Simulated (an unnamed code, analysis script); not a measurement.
# MnTlO2: anisotropy, cost against accuracy, part 2 of 2

Which way do the moments of MnTlO2 point, and how firm is the answer?

unnamed code; RPBE with U = 4 eV on Mn d, PAW set soft_2 (files made for PBE).

So far. Step 5 (Moments along [100], mesh 8×8×4): It ends ferromagnetic, with 4.42 μB on the largest site.

## (6) Moments along [120], mesh 8×8×4

Level of this step: unnamed-code DFT on spinors with self-consistent spin-orbit coupling, moments typed along an axis; RPBE+U, PAW default (unnamed code).

Contents of input.yaml:

```yaml
crystal:
  lattice:
    - [3.610625, 0.0, 0.0]
    - [-1.805312, 3.126893, 0.0]
    - [0.0, 0.0, 6.983358]
  atoms:
    - { symbol: Mn, position: [0.0, 0.0, 0.5], spin: 4.42, spin_axis: [0.0, 1.0, 0.0] }
    - { symbol: Tl, position: [0.0, 0.0, 0.0] }
    - { symbol: O, position: [0.66666667, 0.33333333, 0.68330262] }
    - { symbol: O, position: [0.33333333, 0.66666667, 0.31669738] }
kpoints:
  mp_grid: { grid: [8, 8, 4] }
hamiltonian:
  xc: rpbe
  hubbard: { sites: [{ species: Mn, l: d, u_eff: 4.0 }] }
  noncollinear_xc: locally_collinear
scf:
  occupations: { method: gaussian, width: 0.02 }
  max_iter: 120
  convergence: { dr2_threshold: 1.0e-08 }
basis:
  ecutwfc: 420.0
magnetization:
  noncollinear: true
  spin_orbit: true
output:
  hubbard: { sites: [{ species: Mn, l: d }] }
checkpoint:
  read: start
  write: ck
  compress: false
  write_wavefunctions: false
  write_every: 100000
```

The run is started by

```bash
$ dft run input.yaml --threads 1 --pin off --max-ram 3072MiB --backend cpu --events-out ev --progress --plain --runs-dir out
```

Numbers of over 12 decimals in the logs are rounded to 6 here.

Output:

```text
[...]
Crystal: 4 atoms, lattice volume = 78.842 Å³
Basis set: ecut = 420 eV, 1535 PW (Γ)
Bands: 48, of which v1, the nominal top of the filled ones, is band 40 counted from 1 (39 counted from 0)
Symmetry: 2 space group operations + 2 with time reversal
[...]
k-points: 78 of 256 (time reversal used)
[...]
k-point 1: bands = [... 36 lower, 5.2810, 5.3513, 5.3557, 6.0088, 6.0089, 8.0003, 8.2633, 10.0676, ... 4 higher]
  k-point 2: bands = [... 36 lower, 5.3702, 5.3735, 5.9867, 5.9926, 5.9927, 7.1799, 7.6573, 10.0632, ... 4 higher]
  k-point 77: bands = [... 36 lower, 4.4704, 4.7976, 4.8628, 5.6127, 5.9788, 8.1499, 8.2362, 9.6742, ... 4 higher]
Occupation matrices written to <dir>
[...]
Mn0 d_3D: site group D3d (-3m)
[...]
[key lines of the parts left out:]
SCF converged after 9 iterations
Magnetization: |M| = 3.9948 μB,  M = (+0.0000, +3.9948, +0.0000) μB
Free energy (F): -16533.442865 eV
Fermi energy:    5.849113 eV
```

Wall time 3.5 min (1 thread of Arm Neoverse N1, shared host); peak memory 1.1 GiB.

It ends ferromagnetic, with 4.42 μB on the largest site.

## (7) Moments along [001], mesh 12×12×6

The anisotropy is a small difference of large sums over k, so the mesh is changed to 12×12×6.

Changes to input.yaml since step 6:

```diff
@@ -6,3 +6,3 @@
   atoms:
-    - { symbol: Mn, position: [0.0, 0.0, 0.5], spin: 4.42, spin_axis: [0.0, 1.0, 0.0] }
+    - { symbol: Mn, position: [0.0, 0.0, 0.5], spin: 4.42, spin_axis: [0.0, 0.0, 1.0] }
     - { symbol: Tl, position: [0.0, 0.0, 0.0] }
@@ -11,3 +11,3 @@
 kpoints:
-  mp_grid: { grid: [8, 8, 4] }
+  mp_grid: { grid: [12, 12, 6] }
 hamiltonian:
```

Output:

```text
[...]
Crystal: 4 atoms, lattice volume = 78.842 Å³
Basis set: ecut = 420 eV, 1535 PW (Γ)
Bands: 48, of which v1, the nominal top of the filled ones, is band 40 counted from 1 (39 counted from 0)
Symmetry: 6 space group operations + 6 with time reversal
[...]
k-points: 100 of 864 (time reversal used)
[...]
k-point 1: bands = [... 36 lower, 5.0002, 5.3294, 5.3575, 6.0143, 6.0229, 8.3970, 8.6089, 10.0826, ... 4 higher]
  k-point 2: bands = [... 36 lower, 5.3512, 5.3752, 5.5936, 5.9969, 6.0088, 7.6264, 7.9574, 10.0769, ... 4 higher]
  k-point 99: bands = [... 36 lower, 4.2990, 4.9682, 5.4162, 5.6612, 5.6699, 7.9816, 7.9870, 8.9227, ... 4 higher]
Occupation matrices written to <dir>
[...]
Mn0 d_3D: site group D3d (-3m)
[...]
[key lines of the parts left out:]
SCF converged after 9 iterations
Magnetization: |M| = 3.9950 μB,  M = (+0.0000, -0.0000, +3.9950) μB
Free energy (F): -16533.437214 eV
Fermi energy:    5.833806 eV
```

Wall time 3.8 min (1 thread); peak memory 1.2 GiB.

It ends ferromagnetic, with 4.42 μB on the largest site.

## (8) Force theorem on 12×12×6

The force theorem adds spin–orbit coupling to the states of one collinear run, with charge and longitudinal magnetisation frozen, and gives all directions at once.

input.yaml, the sections that differ from step 7:

```yaml
crystal:
  lattice:
    - [3.610625, 0.0, 0.0]
    - [-1.805312, 3.126893, 0.0]
    - [0.0, 0.0, 6.983358]
  atoms:
    - { symbol: Mn, position: [0.0, 0.0, 0.5], spin: 4.42 }
    - { symbol: Tl, position: [0.0, 0.0, 0.0] }
    - { symbol: O, position: [0.66666667, 0.33333333, 0.68330262] }
    - { symbol: O, position: [0.33333333, 0.66666667, 0.31669738] }
magnetization:
  spin_polarized: true
hamiltonian:
  xc: rpbe
  hubbard: { sites: [{ species: Mn, l: d, u_eff: 4.0 }] }
output:
  eigenstates:
    nscf_kmesh: { grid: [12, 12, 6] }
    top_band: c40
    magnetocrystalline_anisotropy: { directions: [[0.0, 0.0, 1.0], [1.0, 0.0, 0.0], [0.0, 1.0, 0.0]] }
checkpoint:
  read: start
# kpoints, scf, basis: as in step 7
```

Output:

```text
[...]
Crystal: 4 atoms, lattice volume = 78.842 Å³
Basis set: ecut = 420 eV, 1535 PW (Γ)
Bands: 27, of which v1, the nominal top of the filled ones, is band 20 counted from 1 (19 counted from 0)
Symmetry: 12 space group operations
[...]
k-points: 100 of 864
[...]
SCF iter   3: F=-16497.670839 eV  HF=-16497.670839 eV  |F-HF|=3.65e-9  |Δ(HF+E_count)|=   6.87e-9  Δρ=1.37e-6 (↑1.37e-6 ↓1.29e-6)  dr2=5.47e-9  dr2_m=1.04e-10  M=4.000 μB ∫|m|=5.806 μB  ethr=1.74e-11  ⟨swp⟩=1.0  Hψ=14277  notcnv=0
SCF 1 converged in 3 iterations: F = -16497.670839 eV  dr2 = 5.47e-9
[...]
NSCF: frozen V_eff on 100 k-points
Magnetocrystalline anisotropy: 0 of 100 k-points coupled
Magnetocrystalline anisotropy: 64 of 100 k-points coupled
Magnetocrystalline anisotropy: 100 of 100 k-points coupled
SCF converged after 3 iterations
Magnetization: 4.0000 μB (22.0000 up, 18.0000 down)
Absolute magnetization: 5.7984 μB (∫|ρ↑−ρ↓|, with the PAW one-centre terms)
[...]
Per-site moments (μB) at R_I (Å): [(4.418441, 1.009076), (-0.00704025, 1.253672), (-0.432029, 1.009076), (-0.432029, 1.009076)]
Free energy (F): -16497.670839 eV
[...]
Internal energy: -16497.670281 eV  (E = F + TS)
E sigma→0 (E₀):  -16497.670560 eV
Entropy (-TS):   -0.000558 eV (-0.140 meV/atom)
Fermi energy:    5.866253 eV
[...]
--- Band table (eV; the first three rows and the last of 200) ---
  k-point 0 ↑: bands = [... 16 lower, 1.6193, 4.1581, 4.7059, 5.3699, 5.3699, 6.0613, 6.0613, 9.1186, ... 3 higher]
  k-point 1 ↑: bands = [... 16 lower, 1.6184, 4.0086, 5.0369, 5.3790, 5.3790, 6.0540, 6.0540, 8.4897, ... 3 higher]
  k-point 2 ↑: bands = [... 16 lower, 1.6165, 3.8655, 5.3979, 5.3979, 5.6276, 6.0388, 6.0388, 7.7087, ... 3 higher]
  k-point 99 ↓: bands = [... 16 lower, 4.3316, 4.9817, 8.5861, 8.5861, 9.8108, 10.2947, 10.2947, 10.4284, ... 3 higher]
Occupation matrices written to <dir>
```

Run time: 4.1 min. Hardware: 1 thread; peak memory 0.8 GiB.

magnetocrystalline_anisotropy.tsv:

```text
# direction_x	direction_y	direction_z	energy_mev	energy_tetrahedra_mev	beyond_first_order_mev	atom_0_mev	atom_1_mev	atom_2_mev	atom_3_mev	spread_mev	spread_tetrahedra_mev	orbital_0_along_direction_mub	orbital_1_along_direction_mub	orbital_2_along_direction_mub	orbital_3_along_direction_mub
# format = dft-magnetocrystalline-anisotropy/3
# nscf_kmesh_grid = 12 12 6
# nscf_kmesh_shift = 0 0 0
# n_bands = 60
# occupation_method = gaussian
# smearing_width_ev = 0.02
# xc_rung = gga
# a1_ang = 3.61063 -2.88675e-07 0
# a2_ang = -1.80531 3.12689 0
# a3_ang = 0 0 6.98336
# atom = 0 Mn 0 0 0.5
# atom = 1 Tl 0 0 0
# atom = 2 O 0.666667 0.333333 0.683303
# atom = 3 O 0.333333 0.666667 0.316697
# kernel_functional = own
# kernel_scale = 1.04034
# goldstone_residual = 0.0120527
# bands_end_over_fermi_ev = 31.1622
# easy_direction_run = 0
# easy_direction_tetrahedra = 0
0	0	1	0	0	0.000225128	0	0	0	0	0	0	-0.00244626	-0.0051869	-0.0038439	-0.0038439
1	0	0	0.161384	0.146802	0.000208318	0.028776	0.142358	0.00154487	0.00154487	0.0596679	0.0837254	-0.00180102	-0.00467796	-0.00409711	-0.00409711
0	1	0	0.161383	0.146662	0.000208327	0.0287767	0.142356	0.00154408	0.00154408	0.0596542	0.0851835	-0.00180098	-0.00467796	-0.0040972	-0.0040972
```

The spin–orbit runs not shown (2) differ from those above in the direction alone.

## (9) Other settings

A test of how the program answers to a changed input.

Contents of input.yaml:

```yaml
crystal:
  lattice:
    - [3.610625, 0.0, 0.0]
    - [-1.805312, 3.126893, 0.0]
    - [0.0, 0.0, 6.983358]
  atoms:
    - { symbol: Mn, position: [0.0, 0.0, 0.5], spin: 4.42, spin_axis: [0.0, 0.0, 1.0] }
    - { symbol: Tl, position: [0.0, 0.0, 0.0] }
    - { symbol: O, position: [0.66666667, 0.33333333, 0.68330262] }
    - { symbol: O, position: [0.33333333, 0.66666667, 0.31669738] }
kpoints:
  mp_grid: { grid: [8, 8, 4] }
hamiltonian:
  xc: rpbe
  hubbard: { sites: [{ species: Mn, l: d, u_eff: 4.0 }] }
  noncollinear_xc: locally_collinear
scf:
  occupations: { method: gaussian, width: 0.02 }
  max_iter: 120
  convergence: { dr2_threshold: 1.0e-08 }
basis:
  ecutwfc: "500 eV"
magnetization:
  noncollinear: true
  spin_orbit: true
output:
  hubbard: { sites: [{ species: Mn, l: d }] }
```

Output:

```text
[...]
Crystal: 4 atoms, lattice volume = 78.842 Å³
Basis set: ecut = 500 eV, 2029 PW (Γ)
Bands: 48, of which v1, the nominal top of the filled ones, is band 40 counted from 1 (39 counted from 0)
Symmetry: 6 space group operations + 6 with time reversal
[...]
k-points: 35 of 256 (time reversal used)
Projection manifold: j_resolved (fully-relativistic pseudo-atomic orbitals)
[...]
Starting moments: Σ|m| = 4.42 μB on 1 of 4 sites
[...]
SCF iter   1: F=—  HF=-16535.621123 eV  |F-HF|=—  |Δ(HF+E_count)|=         —  Δρ=1.58e-1  dr2=2.08e1  dr2_m=1.38e-1  ethr=3.10e-3  |M|=4.08e0 ∫|m|=4.70e0 μB  |m|>n=0.0e0 m-floor=0.0e0 τ_xc=1.7e-32  β_m=1.00  ⟨swp⟩=6.1  Hψ=7022  notcnv=0
[...]
SCF iter  13: F=-16533.456973 eV  HF=-16533.456973 eV  |F-HF|=5.01e-8  |Δ(HF+E_count)|=   4.34e-8  Δρ=1.91e-6  dr2=1.08e-9  dr2_m=1.48e-9  ethr=2.50e-11  |M|=4.00e0 ∫|m|=5.82e0 μB  |m|>n=0.0e0 m-floor=0.0e0 τ_xc=2.0e-19  ⟨swp⟩=11.2  Hψ=6963  notcnv=0
SCF 1 converged in 13 iterations: F = -16533.456973 eV  dr2 = 1.08e-9
[...]
SCF converged after 13 iterations
[...]
Magnetization: |M| = 3.9950 μB,  M = (+0.0000, -0.0000, +3.9950) μB
Absolute magnetization: 5.8097 μB (∫|m|, with the PAW one-centre terms)
  site 0: m = (+0.0000, -0.0000, +4.4171) μB, |m| = 4.4171 μB  (R = 1.01 Å)
  site 1: m = (-0.0000, +0.0000, -0.0054) μB, |m| = 0.0054 μB  (R = 1.25 Å)
  site 2: m = (-0.0000, +0.0000, -0.4367) μB, |m| = 0.4367 μB  (R = 1.01 Å)
  site 3: m = (-0.0000, +0.0000, -0.4367) μB, |m| = 0.4367 μB  (R = 1.01 Å)
Free energy (F): -16533.456973 eV
[...]
Internal energy: -16533.456775 eV  (E = F + TS)
E sigma→0 (E₀):  -16533.456874 eV
Entropy (-TS):   -0.000198 eV (-0.050 meV/atom)
Fermi energy:    5.850448 eV
[...]
--- Hubbard shell moments (per corrected site; Tr N, ν in electrons; μ in μ_B) ---
[...]
--- Band table (eV; the first three rows and the last of 35) ---
  k-point 0: bands = [... 36 lower, 4.6911, 5.3170, 5.3466, 6.0204, 6.0275, 8.9819, 9.0957, 9.7329, ... 4 higher]
  k-point 1: bands = [... 36 lower, 5.2867, 5.3378, 5.3640, 6.0034, 6.0137, 8.0001, 8.2642, 10.0794, ... 4 higher]
  k-point 2: bands = [... 36 lower, 5.3651, 5.3821, 5.9852, 5.9870, 5.9991, 7.1791, 7.6586, 10.0738, ... 4 higher]
  k-point 34: bands = [... 36 lower, 4.2877, 4.9020, 5.2624, 5.5938, 5.7593, 7.7507, 7.8102, 9.3912, ... 4 higher]
Occupation matrices written to <dir>
[...]
Mn0 d_3D: site group D3d (-3m)
[...]
```

The job ended after 2.1 min (1 thread; peak memory 0.87 GiB).

Against the run that it repeats: basis.ecutwfc to "500 eV".

The net spin moment of the cell is 4.00 μB, against 4.00 μB in the run that it repeats (step 4), and the free energy moves by -3.5 meV an atom.

## (10) Analysis

Directions (Cartesian, up to a sign that does not matter): [001] = (0, 0, 1); [100] = (1, 0, 0); [120] = (0, 1, 0).

Energies by direction:

| method | basis | mesh | smearing (eV) | E [001] (meV/cell) | E [100] (meV/cell) | E [120] (meV/cell) | cost of the runs that converged (core minutes) |
| --- | --- | --- | --- | --- | --- | --- | --- |
| self-consistent | PAW | 8x8x4 | 0.02 | 0 | 0.1456 | 0.1458 | 8.864 |
| self-consistent | PAW | 12x12x6 | 0.02 | 0 | 0.1495 | 0.1495 | 21.46 |
| force theorem | PAW | 12x12x6 | 0.02 | 0 | 0.1614 | 0.1614 | 4.084 |

Atoms are numbered from 1 in the order of the input (the log counts from 0); those that repeat these sizes, with either sign, are left out. Spin and orbital moments of the d and f shells:

| method | basis | mesh | direction | atom | shell spin along it (μB) | orbital moment along it (μB) |
| --- | --- | --- | --- | --- | --- | --- |
| self-consistent | PAW | 8x8x4 | [001] | Mn no. 1 | 4.707 | -6.00e-4 |
| self-consistent | PAW | 8x8x4 | [100] | Mn no. 1 | 4.707 | -3.00e-4 |
| self-consistent | PAW | 8x8x4 | [120] | Mn no. 1 | 4.707 | -3.00e-4 |
| self-consistent | PAW | 12x12x6 | [001] | Mn no. 1 | 4.707 | -7.00e-4 |
| self-consistent | PAW | 12x12x6 | [100] | Mn no. 1 | 4.707 | -3.00e-4 |
| self-consistent | PAW | 12x12x6 | [120] | Mn no. 1 | 4.707 | -3.00e-4 |

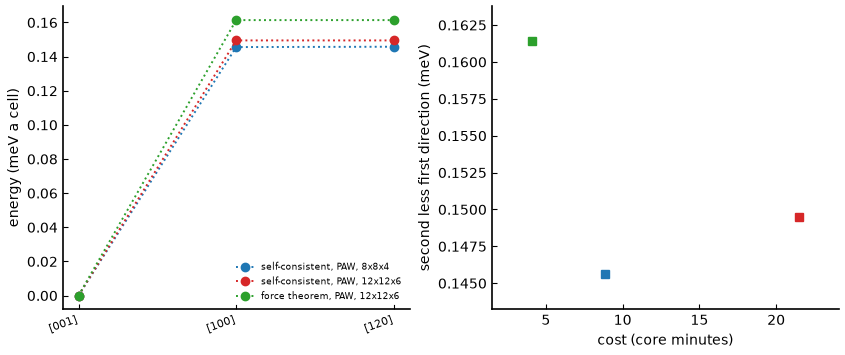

Energy by direction for each level, and one difference against cost in the same colours.

## (11) Summary of results

```json
{
  "easy direction among those tried, spin–orbit part": "[001]",
  "hardest less easiest direction, mesh 12x12x6": "0.149 meV a cell of 4 atoms",
  "orbital moment of Mn no. 1 along its axis, moments [001]": "-7.0e-4 μB"
}
```

What this shows: The easy direction among those tried is [001], by 0.149 meV a cell against the hardest one tried, on the mesh 12x12x6. All levels agree on the spin–orbit part's easy direction. E([100]) − E([001]) runs from 0.146 to 0.161 meV over the levels, while their cost spans 4.1 to 21 core minutes. On the mesh 12x12x6 the force theorem gives 0.161 meV for E([100]) − E([001]) where self-consistent runs give 0.149, at 0.19 times their cost. Under a U each direction can settle in its own orbital filling, and a small difference of fillings would enter these energies unseen. Magnetic dipole terms are not in these energies. Point dipoles of the size of the site spins, for a spherical sample, add -0.081 meV for «[100]» and -0.081 meV for «[120]» against «[001]», which leaves the lowest direction as it is. All of this holds for the ferromagnetic order, the only one run; whether the real compound orders so, or at all, is not tested, and the easy axis hangs on it. The state has partly filled levels, and there a U can create or enlarge moments.

[Logs and program files are shortened in this print: banners, set-up blocks, solver, clock and traceback lines can be left out without a mark of their own.]

[Logs are printed without paths, hosts, clocks, repeated set-up lines and the standing remarks that a program may print on its own settings, such as how far it seeks lower states.]

[Hosts, paths, dates, database ids (printed as entryN), source tags and the programs' standing remarks are cut or masked in the printed files.]
